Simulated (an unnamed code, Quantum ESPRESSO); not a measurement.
**LuPd3 (Pm-3m): electron–phonon coupling with Quantum ESPRESSO**

Wanted: phonons, linewidths and couplings of LuPd3 (Pm-3m) from a second program.

Main program and level: the unnamed code and Quantum ESPRESSO 7.5; DFT PBEsol, scalar-relativistic, plane waves, PAW, in the first sound run; inputs show where later runs differ.

In doubt: a PseudoDojo file used here is known to give poor structures and forces (step 3), which bears on pressures, cells, forces and phonons.

## Step 1: Starting point

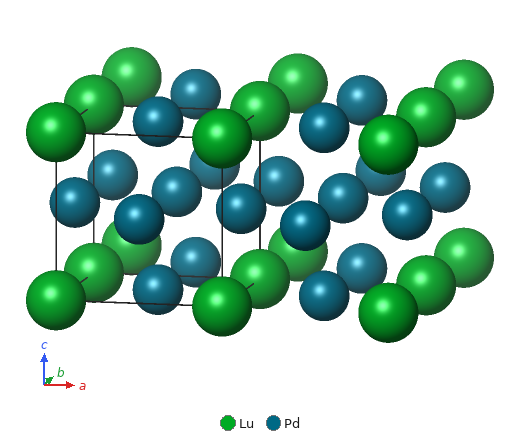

The cell as given, slightly off an axis (lutetium green, palladium blue). 2×2×1 cells are drawn. Some periodic images of atoms are drawn too.

## Step 2: Relaxation

The structure is brought to rest under this functional.

Input file input.yaml:

```yaml
crystal:
  lattice:
    - [4.029, 0.0, 0.0]
    - [0.0, 4.029, 0.0]
    - [0.0, 0.0, 4.029]
  atoms:
    - { symbol: Lu, position: [0.0, 0.0, 0.0] }
    - { symbol: Pd, position: [0.0, 0.5, 0.5] }
    - { symbol: Pd, position: [0.5, 0.0, 0.5] }
    - { symbol: Pd, position: [0.5, 0.5, 0.0] }
kpoints:
  mp_grid: { grid: [8, 8, 8] }
hamiltonian:
  xc: pbesol
scf:
  occupations: { method: gaussian, width: 0.1 }
output:
  forces: true
  stress: true
  eigenvalues: true
relax:
  adjacent_minimum: "off"
  f_tol: 0.005
  max_steps: 80
  cell: { stress_tol: 0.05 }
```

Launch:

```bash
$ dft run input.yaml --threads 8 --pin off --max-ram 16384MiB --backend cpu --events-out ev --progress --plain --runs-dir out
```

Numbers of over 12 decimals in the logs are rounded to 6 here.

What it wrote:

```text
[the first part of the log is left out]
  E_aug_tail   = 0.000560  (compensation charges beyond the density's cutoff)
  E_ewald      = -12967.627560
  E_core_change = 2.099740  (= ΣΔE_core)
  E_smearing   = -0.011082  (= −TS)
  E_closure    = 0.000000  (closes the sum)
  Σ components = -35335.006632   (vs F -35335.006632, Δ=0.00e0)
--- Forces (eV/Å), atoms counted from 1 ---
  atom   1  Lu    -0.00000000     0.00000000     0.00000000
  atom   2  Pd    -0.00000000    -0.00000000     0.00000000
  atom   3  Pd    -0.00000000     0.00000000     0.00000000
  atom   4  Pd    -0.00000000     0.00000000     0.00000000
  max |Σ_I F_I| component: 3.62e-29 eV/Å
--- Stress (GPa, compression-positive) ---
       -0.029828      -0.000000      -0.000000
       -0.000000      -0.029828      -0.000000
       -0.000000      -0.000000      -0.029828
  P = ⅓ Tr σ = -0.0298 GPa (-0.298 kbar)
--- Band table (eV; the first three rows and the last of 35) ---
  k-point 0: bands = ["-64.3727", "-64.3369", "-64.3369", "-35.5454", "-30.2196", "-30.2196", "-30.2196", "-30.1376", "-30.1376", "-30.1376", "-29.9720", "-29.9720", "-29.9720", "-6.2962", "-6.2962", "-6.2962", "12.5913", "14.6200", "14.6200", "14.7259", "15.0400", "15.0400", "15.0400", "15.6755", "15.6755", "15.6755", "15.6878", "15.6878", "15.6878", "15.6921", "17.2461", "17.2461", "17.2461", "18.5904", "18.5904", "19.1562", "19.6053", "19.6053", "19.6053", "23.1118", "23.1118", "23.1118", "23.6855", "23.6855", "26.2765", "26.2765", "26.2765", "30.8201"]
  k-point 1: bands = ["-64.3715", "-64.3381", "-64.3369", "-35.5456", "-30.2157", "-30.2157", "-30.2133", "-30.1388", "-30.1388", "-30.1379", "-29.9783", "-29.9748", "-29.9748", "-6.3100", "-6.2978", "-6.2978", "12.7929", "14.7083", "14.7469", "14.8243", "15.0884", "15.1394", "15.1394", "15.6702", "15.6702", "15.6746", "15.6941", "15.6941", "15.6986", "15.7056", "17.1648", "17.3089", "17.3089", "18.4884", "18.6067", "19.0511", "19.2674", "19.2674", "19.6056", "21.9030", "23.1096", "23.1096", "23.5714", "24.2694", "26.2252", "26.3626", "26.3626", "30.0535"]
  k-point 2: bands = ["-64.3681", "-64.3414", "-64.3368", "-35.5461", "-30.2049", "-30.2049", "-30.1964", "-30.1425", "-30.1425", "-30.1386", "-29.9952", "-29.9818", "-29.9818", "-6.3432", "-6.3016", "-6.3016", "13.3662", "14.9141", "15.0851", "15.0938", "15.2101", "15.4036", "15.4036", "15.6591", "15.6591", "15.6758", "15.7392", "15.7404", "15.7404", "15.7601", "16.9417", "17.4515", "17.4515", "18.2158", "18.5373", "18.5373", "18.6112", "18.7829", "19.6064", "20.2227", "22.8236", "22.8236", "23.2830", "24.4456", "26.1094", "26.9539", "26.9539", "29.0320"]
  k-point 34: bands = ["-64.3487", "-64.3487", "-64.3487", "-35.5423", "-30.2421", "-30.2421", "-30.2421", "-30.1932", "-30.0678", "-30.0678", "-30.0678", "-29.9404", "-29.9404", "-6.3445", "-6.3445", "-6.3445", "14.6852", "14.7770", "14.7770", "14.7770", "15.6631", "15.6793", "15.6793", "15.6793", "15.6909", "15.6909", "15.6909", "16.6551", "16.6551", "16.6551", "17.3654", "17.3654", "17.3654", "17.6103", "17.6103", "19.2706", "19.2706", "19.2706", "20.3668", "21.1219", "21.1219", "21.1219", "22.6110", "22.6110", "22.6110", "25.9361", "25.9361", "28.1960"]
--- Relaxed structure (3 steps of the walk, 2 accepted, 1 SCFs on fresh bases) ---
  F+E_penalty+E_count = -35335.00663230 eV   max|allowed force component| = 1.095e-29 eV/Å   (the final SCF, on the basis selected at the relaxed cell)
  cell:  # Å, volume = 64.8560 Å³
    - [4.017755, 0, 0]
    - [0, 4.017755, 0.0]
    - [0, 0, 4.017755]
  atoms:
    - { symbol: Lu, position: [0, 0, 0] }
    - { symbol: Pd, position: [0, 0.5, 0.5] }
    - { symbol: Pd, position: [0.5, 0, 0.5] }
    - { symbol: Pd, position: [0.5, 0.5, 0] }
```

Elapsed: 5.8 s, on 8 threads of Arm Neoverse V1, shared host; peak memory 0.52 GiB.

Relaxation path:

| step | energy less that of the first step (eV) | largest force component (eV/Å) | pressure (GPa) | volume (Å³) |
| --- | --- | --- | --- | --- |
| 1 | 0.0000 | 0.0000 | -1.32 | 65.40 |
| 2 | 0.0019 | 0.0000 | 1.97 | 64.06 |
| 3 | -0.0025 | 0.0000 | -0.03 | 64.86 |
| 4 | -0.0023 | 0.0000 | -0.03 | 64.86 |

The log counts 1 steps on a newly chosen plane-wave basis, not all of them marked here; energy and pressure can jump at such steps. Relaxation step 2 was tried and not accepted.

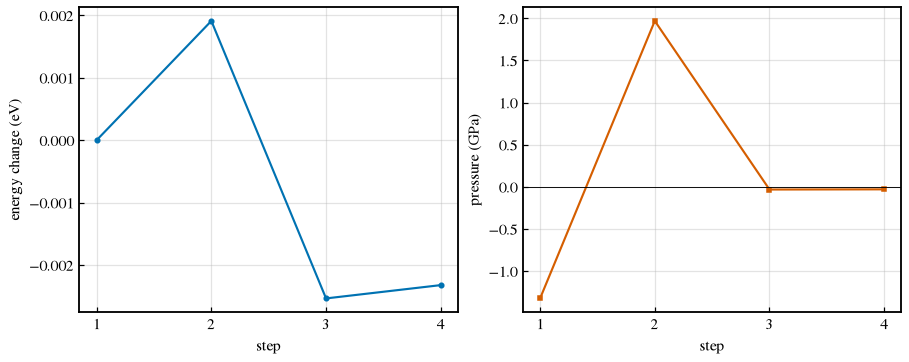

Energy and pressure along the relaxation.

| conventional cell, symmetrised | before | after | change |
| --- | --- | --- | --- |
| a (Å) | 4.029 | 4.018 | -0.3 % |
| b (Å) | 4.029 | 4.018 | -0.3 % |
| c (Å) | 4.029 | 4.018 | -0.3 % |
| volume (Å³/atom) | 16.35 | 16.21 | -0.8 % |

The relaxed structure:

```cif
data_structure
_symmetry_space_group_name_H-M 'P 1'
_symmetry_Int_Tables_number 1
_cell_length_a 4.0178
_cell_length_b 4.0178
_cell_length_c 4.0178
_cell_angle_alpha 90.000
_cell_angle_beta 90.000
_cell_angle_gamma 90.000
_cell_volume 64.86
loop_
_atom_site_label
_atom_site_type_symbol
_atom_site_fract_x
_atom_site_fract_y
_atom_site_fract_z
_atom_site_occupancy
Lu1 Lu 0.00000 0.00000 0.00000 1
Pd2 Pd 0.00000 0.50000 0.50000 1
Pd3 Pd 0.50000 0.00000 0.50000 1
Pd4 Pd 0.50000 0.50000 0.00000 1
```

This step gave:

```
pressure          : -0.02983 GPa
volume per atom   : 16.21 Å³
metallic on mesh  : yes
gap on the k-mesh : 0 eV
```

The largest force is now zero by symmetry and the largest stress component 0.030 GPa, small enough for phonons.

## Step 3: Matrix elements on the k mesh: PseudoDojo files, cutoff 1360.57 eV, Fermi–Dirac smearing of 0.1 eV

The exported deformation potentials allow the same Gaussian double-delta sums that other programs print.

This step: DFT PBEsol, scalar-relativistic, plane waves, PseudoDojo norm-conserving pseudopotentials (unnamed code).

Input file input.yaml:

```yaml
crystal:
  lattice:
    - [4.0177553153, 0.0, 0.0]
    - [0.0, 4.0177553153, 0.0]
    - [0.0, 0.0, 4.0177553153]
  atoms:
    - { symbol: Lu, position: [0.0, 0.0, 0.0] }
    - { symbol: Pd, position: [0.0, 0.5, 0.5] }
    - { symbol: Pd, position: [0.5, 0.0, 0.5] }
    - { symbol: Pd, position: [0.5, 0.5, 0.0] }
kpoints:
  mp_grid: { grid: [6, 6, 6] }
hamiltonian:
  xc: pbesol
  pseudopotentials: { kind: nc, accuracy: standard }
scf:
  occupations: { method: fermi_dirac, width: 0.1 }
  n_extra_bands: 22
output:
  eigenvalues: true
basis:
  ecutwfc: 1360.569
phonons:
  method: dfpt
  qmesh: [2, 2, 2]
  temperatures: { t_max: 1000, t_step: 50 }
  qpath:
    path:
      - [[0.0, 0.0, 0.0], [0.0, 0.5, 0.0], [0.5, 0.5, 0.0], [0.0, 0.0, 0.0], [0.5, 0.5, 0.5], [0.0, 0.5, 0.0]]
      - [[0.5, 0.5, 0.5], [0.5, 0.5, 0.0]]
    npoints: 10
  electron_phonon_deformation_potentials: { window_half_width: 2.5 }
```

What it wrote:

```text
Warning: basis.ecutwfc = 1360.569 eV is below the records' recommended 1360.569312 eV, and the density's cutoff is lower with it unless basis.ecutrho_ratio is high enough to keep the records' density cutoff: compare with a run at a higher cutoff
[...]
Crystal: 4 atoms, lattice volume = 64.856 Å³
Basis set: ecut = 1360.569 eV, 7441 PW (Γ), exchange–correlation on 100×100×100 points (8 copies of the dense FFT grid, shifted against one another)
Bands: 62, of which v1, the nominal top of the filled ones, is band 40 counted from 1 (39 counted from 0)
Symmetry: 48 space group operations
k-points: 20 of 216
[...]
SCF iter   1: F=—  HF=-17747.572449 eV  |F-HF|=—  |Δ(HF+E_count)|=         —  Δρ=4.53e-1  dr2=2.38e2  ethr=3.10e-3  ⟨swp⟩=9.2  Hψ=6970  notcnv=0  defer=45
[...]
SCF iter  16: F=-17719.414851 eV  HF=-17719.414851 eV  |F-HF|=7.28e-12  |Δ(HF+E_count)|=  7.28e-12  Δρ=1.02e-7  dr2=5.43e-12  ethr=1.00e-12  ⟨swp⟩=17.7  Hψ=11518  notcnv=0
SCF 1 converged in 16 iterations: F = -17719.414851 eV  dr2 = 5.43e-12
phonons: the bands overlap, so this run is a metal and interpolates without the dipole-dipole term. If the crystal is really an insulator or semiconductor, its LO-TO splitting is missing
NSCF: frozen V_eff on 20 k-points
[...]
DFPT response loops at q = (0, 0, 0) (fractional): preconditioner auto → Kerker (q_TF=auto, 2.819 Å⁻¹) (partly filled bands, converged f_vac=0.000); β = 1.00, the filter's whole step (`scf.mixing.beta` (0.50) is not read by the response loops under this deck's `scf.mixing.preconditioner`; to damp them name `kerker` or `kerker_dos`, under which they read `scf.mixing.beta`, and type it under 1.00, their step now; both keys bind the ground state too); Anderson in place of MSR1; while a model of the screening serves, it and β = 1 on shorter waves in the place of filter and β
[...]
SCF converged after 16 iterations
Free energy (F): -17719.414851 eV
[...]
Internal energy: -17719.318790 eV  (E = F + TS)
E sigma→0 (E₀):  -17719.366821 eV
Entropy (-TS):   -0.096061 eV (-24.015 meV/atom)
Fermi energy:    19.951094 eV
[...]
--- Band table (eV; the first three rows and the last of 20) ---
  k-point 0: bands = [... 36 lower, 20.0125, 20.0125, 20.0125, 23.5398, 23.5398, 23.5398, 24.1072, 24.1072, ... 18 higher]
  k-point 1: bands = [... 36 lower, 19.4546, 19.4546, 20.0130, 21.7726, 23.4842, 23.4842, 23.9118, 24.8143, ... 18 higher]
  k-point 2: bands = [... 36 lower, 18.8271, 19.1420, 19.5969, 20.0140, 22.9412, 22.9412, 23.4973, 24.8042, ... 18 higher]
  k-point 19: bands = [... 36 lower, 19.6785, 19.6785, 20.7929, 21.5462, 21.5462, 21.5462, 23.0289, 23.0289, ... 18 higher]
--- Phonons (Γ-DFPT): 3 representative perturbations + reference (Σ response iterations 16) ---
  ASR residual: 3.049e-4 → 0.000e0 eV/Å²; symmetrization residual: 5.705e-7 eV/Å²
  ASR residual per site (eV/Å²): 2.47e-4 3.05e-4 3.05e-4 3.05e-4
  Γ frequencies (cm⁻¹): 0.00 0.00 0.00 116.00 116.00 116.00 142.01 142.01 142.01 184.40 184.40 184.40
--- Phonons (arbitrary-q DFPT): 4 irreducible q on the 2×2×2 mesh ---
  q = [0.0000, 0.0000, 0.0000] (star 1, of the zone-centre solve; hermiticity 1.50e-7, symmetrization 9.03e-14): -0.00 -0.00 -0.00 116.00 116.00 116.00 142.01 142.01 142.01 184.40 184.40 184.40
  q = [0.0000, 0.0000, -0.5000] (star 3, 7 solved perturbations in 208 linear systems a pass and spin channel, the states on 40 of 216 k-point pairs; hermiticity 9.57e-8, symmetrization 4.37e-12): 84.18 84.18 101.52 101.52 123.63 135.52 139.70 148.24 150.71 150.71 165.71 165.71
[...]
sum rule: each row above includes the acoustic sum rule's correction from the zone centre's row sums; it moved no ω² by more than (0.88 cm⁻¹)²
  mesh force constants: q→R imaginary residual 1.54e-17; ASR residual 3.049e-4 → 0.000e0 eV/Å²; symmetrization residual 7.994e-15 eV/Å²
  interpolated dispersion: 62 rows × 12 modes
  density of states and harmonic sums: on the 16×16×16 q-mesh, interpolated from the force constants of a 2×2×2 supercell (no non-analytic term)
  largest difference from the sums on the solved wave vectors: F 9.16e-2 eV, S 1.24e-4 and C_V 3.23e-5 eV/K
  zero-point energy: 0.094652 eV/cell   skipped modes (ω ≤ 0): 3   left out of the sums: 6.10e-5 of the cell's modes: C_V's classical limit lies that fraction below 3 k_B per atom; for a crystal, a wire or a layer, F and S can be off by more, and a phonons.interpolated_qmesh denser along its periods is the remedy for the sampling
Electron–phonon deformation potentials of 4 wavevectors written to <dir>
```

Wall time 5.2 min (8 threads); peak memory 4.5 GiB; 38 min of CPU time.

The column dr2 measures how far the density is from self-consistency, as an energy; F and HF (Harris–Foulkes) agree once it is small.

This step gave:

| Quantity | Value |
| --- | --- |
| zero point energy | 0.09465 eV/cell |
| share of imaginary modes in the plain interpolation between solved wavevectors | 0 |
| highest frequency, solved or plainly interpolated | 195.1 cm⁻¹ |
| Debye temperature (second moment) | 245 K |

Allen's double-delta sum on the run's k mesh, delta = exp(-(x/sigma)^2)/(sigma sqrt(pi)); at the zone centre the sum is no linewidth. Double-delta sums, the first 40 of 48 rows:

| q1 | q2 | q3 | star | mode | omega (meV) | lambda_q, sigma 0.05 eV | lambda_q, sigma 0.1 eV | lambda_q, sigma 0.2 eV | lambda_q, sigma 0.3 eV | lambda_q, sigma 0.4 eV | half width at sigma 0.2 (meV) | <D²> at sigma 0.2 ((eV/Å)²) | nesting at sigma 0.2 (1/eV²) |
| --- | --- | --- | --- | --- | --- | --- | --- | --- | --- | --- | --- | --- | --- |
| 0 | 0 | 0 | 1 | 1 | -3.06e-7 | - | - | - | - | - | 9.94e-7 | 9.19e-6 | 4.07 |
| 0 | 0 | 0 | 1 | 2 | -2.17e-7 | - | - | - | - | - | 9.94e-7 | 9.19e-6 | 4.07 |
| 0 | 0 | 0 | 1 | 3 | -1.95e-7 | - | - | - | - | - | 9.94e-7 | 9.19e-6 | 4.07 |
| 0 | 0 | 0 | 1 | 4 | 14.38 | 4.32e-14 | 6.76e-6 | 2.56e-4 | 3.60e-4 | 4.86e-4 | 2.62e-4 | 0.002426 | 4.07 |
| 0 | 0 | 0 | 1 | 5 | 14.38 | 4.32e-14 | 6.76e-6 | 2.56e-4 | 3.60e-4 | 4.86e-4 | 2.62e-4 | 0.002426 | 4.07 |
| 0 | 0 | 0 | 1 | 6 | 14.38 | 4.32e-14 | 6.76e-6 | 2.56e-4 | 3.60e-4 | 4.86e-4 | 2.62e-4 | 0.002426 | 4.07 |
| 0 | 0 | 0 | 1 | 7 | 17.61 | 1.92e-12 | 2.89e-4 | 0.01147 | 0.01674 | 0.01741 | 0.01762 | 0.1629 | 4.07 |
| 0 | 0 | 0 | 1 | 8 | 17.61 | 1.92e-12 | 2.89e-4 | 0.01147 | 0.01674 | 0.01741 | 0.01762 | 0.1629 | 4.07 |
| 0 | 0 | 0 | 1 | 9 | 17.61 | 1.92e-12 | 2.89e-4 | 0.01147 | 0.01674 | 0.01741 | 0.01762 | 0.1629 | 4.07 |
| 0 | 0 | 0 | 1 | 10 | 22.86 | 1.37e-15 | 8.26e-7 | 5.89e-5 | 1.59e-4 | 2.90e-4 | 1.52e-4 | 0.001411 | 4.07 |
| 0 | 0 | 0 | 1 | 11 | 22.86 | 1.37e-15 | 8.26e-7 | 5.89e-5 | 1.59e-4 | 2.90e-4 | 1.52e-4 | 0.001411 | 4.07 |
| 0 | 0 | 0 | 1 | 12 | 22.86 | 1.37e-15 | 8.26e-7 | 5.89e-5 | 1.59e-4 | 2.90e-4 | 1.52e-4 | 0.001411 | 4.07 |
| 0 | 0 | -0.5 | 3 | 1 | 10.44 | 0.03033 | 0.03648 | 0.02798 | 0.02435 | 0.02128 | 0.0151 | 0.1976 | 2.876 |
| 0 | 0 | -0.5 | 3 | 2 | 10.44 | 0.03033 | 0.03648 | 0.02798 | 0.02435 | 0.02128 | 0.0151 | 0.1976 | 2.876 |
| 0 | 0 | -0.5 | 3 | 3 | 12.59 | 0.00214 | 0.004951 | 0.008992 | 0.007915 | 0.006939 | 0.007059 | 0.09236 | 2.876 |
| 0 | 0 | -0.5 | 3 | 4 | 12.59 | 0.00214 | 0.004951 | 0.008992 | 0.007915 | 0.006939 | 0.007059 | 0.09236 | 2.876 |
| 0 | 0 | -0.5 | 3 | 5 | 15.33 | 0.03121 | 0.05041 | 0.03377 | 0.02764 | 0.02838 | 0.03932 | 0.5145 | 2.876 |
| 0 | 0 | -0.5 | 3 | 6 | 16.8 | 0.05196 | 0.09132 | 0.07354 | 0.05358 | 0.04134 | 0.1029 | 1.346 | 2.876 |
| 0 | 0 | -0.5 | 3 | 7 | 17.32 | 0.08878 | 0.1086 | 0.05808 | 0.03665 | 0.02635 | 0.08634 | 1.13 | 2.876 |
| 0 | 0 | -0.5 | 3 | 8 | 18.38 | 0.01118 | 0.01339 | 0.01237 | 0.01172 | 0.01035 | 0.02071 | 0.271 | 2.876 |
| 0 | 0 | -0.5 | 3 | 9 | 18.69 | 0.00859 | 0.01185 | 0.01192 | 0.01006 | 0.00873 | 0.02062 | 0.2698 | 2.876 |
| 0 | 0 | -0.5 | 3 | 10 | 18.69 | 0.00859 | 0.01185 | 0.01192 | 0.01006 | 0.00873 | 0.02062 | 0.2698 | 2.876 |
| 0 | 0 | -0.5 | 3 | 11 | 20.55 | 0.01059 | 0.01294 | 0.009673 | 0.007614 | 0.007355 | 0.02023 | 0.2647 | 2.876 |
| 0 | 0 | -0.5 | 3 | 12 | 20.55 | 0.01059 | 0.01294 | 0.009673 | 0.007614 | 0.007355 | 0.02023 | 0.2647 | 2.876 |
| 0 | -0.5 | -0.5 | 3 | 1 | 11.05 | 0.07366 | 0.02055 | 0.01481 | 0.01681 | 0.0166 | 0.008954 | 0.1192 | 2.827 |
| 0 | -0.5 | -0.5 | 3 | 2 | 11.05 | 0.07366 | 0.02055 | 0.01481 | 0.01681 | 0.0166 | 0.008954 | 0.1192 | 2.827 |
| 0 | -0.5 | -0.5 | 3 | 3 | 11.58 | 0.01324 | 0.07265 | 0.04551 | 0.04059 | 0.04048 | 0.03023 | 0.4024 | 2.827 |
| 0 | -0.5 | -0.5 | 3 | 4 | 13.12 | 7.51e-4 | 0.007075 | 0.02305 | 0.022 | 0.01834 | 0.01966 | 0.2618 | 2.827 |
| 0 | -0.5 | -0.5 | 3 | 5 | 13.81 | 2.28e-10 | 6.22e-6 | 1.96e-4 | 6.12e-4 | 0.001184 | 1.85e-4 | 0.00246 | 2.827 |
| 0 | -0.5 | -0.5 | 3 | 6 | 16.72 | 0.2698 | 0.1006 | 0.05289 | 0.03935 | 0.03142 | 0.07331 | 0.9759 | 2.827 |
| 0 | -0.5 | -0.5 | 3 | 7 | 16.72 | 0.2698 | 0.1006 | 0.05289 | 0.03935 | 0.03142 | 0.07331 | 0.9759 | 2.827 |
| 0 | -0.5 | -0.5 | 3 | 8 | 16.76 | 3.58e-13 | 8.79e-5 | 0.004956 | 0.007636 | 0.00782 | 0.006896 | 0.09182 | 2.827 |
| 0 | -0.5 | -0.5 | 3 | 9 | 19.78 | 0.005678 | 0.004661 | 0.005192 | 0.005947 | 0.005935 | 0.01007 | 0.134 | 2.827 |
| 0 | -0.5 | -0.5 | 3 | 10 | 19.78 | 0.005678 | 0.004661 | 0.005192 | 0.005947 | 0.005935 | 0.01007 | 0.134 | 2.827 |
| 0 | -0.5 | -0.5 | 3 | 11 | 20.8 | 0.2373 | 0.099 | 0.04487 | 0.02717 | 0.02044 | 0.09618 | 1.281 | 2.827 |
| 0 | -0.5 | -0.5 | 3 | 12 | 21.26 | 0.108 | 0.05983 | 0.03359 | 0.02213 | 0.01731 | 0.07522 | 1.001 | 2.827 |
| -0.5 | -0.5 | -0.5 | 1 | 1 | 9.402 | 0.02802 | 0.0325 | 0.01574 | 0.01077 | 0.009326 | 0.006896 | 0.09869 | 2.63 |
| -0.5 | -0.5 | -0.5 | 1 | 2 | 9.402 | 0.02802 | 0.0325 | 0.01574 | 0.01077 | 0.009326 | 0.006896 | 0.09869 | 2.63 |
| -0.5 | -0.5 | -0.5 | 1 | 3 | 9.402 | 0.02802 | 0.0325 | 0.01574 | 0.01077 | 0.009326 | 0.006896 | 0.09869 | 2.63 |
| -0.5 | -0.5 | -0.5 | 1 | 4 | 11.38 | 0.003428 | 0.004625 | 0.01522 | 0.02598 | 0.03286 | 0.009775 | 0.1399 | 2.63 |

Mean over the q mesh without its centre; few wavevectors enter, so none of the widths can be taken as converged. Coupling constant λ, lambda against Gaussian width:

| Gaussian width (eV) | coupling constant λ, lambda |
| --- | --- |
| 0.050 | 0.595 |
| 0.100 | 0.404 |
| 0.200 | 0.287 |
| 0.300 | 0.237 |
| 0.400 | 0.209 |

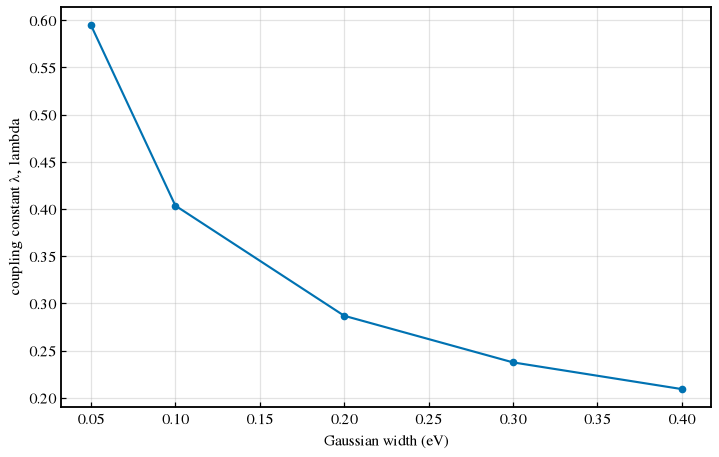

Coupling constant λ, lambda, plotted against Gaussian width.

Among the solved wavevectors the lowest mode, translations apart, is 75.8 cm⁻¹, so these are real on this k mesh.

(Part 1 of 2 ends here.)

[Logs are printed without paths, hosts, clocks, repeated set-up lines and the standing remarks that a program may print on its own settings, such as how far it seeks lower states.]

[Hosts, paths, dates, database ids (printed as entryN), source tags and the programs' standing remarks are cut or masked in the printed files.]
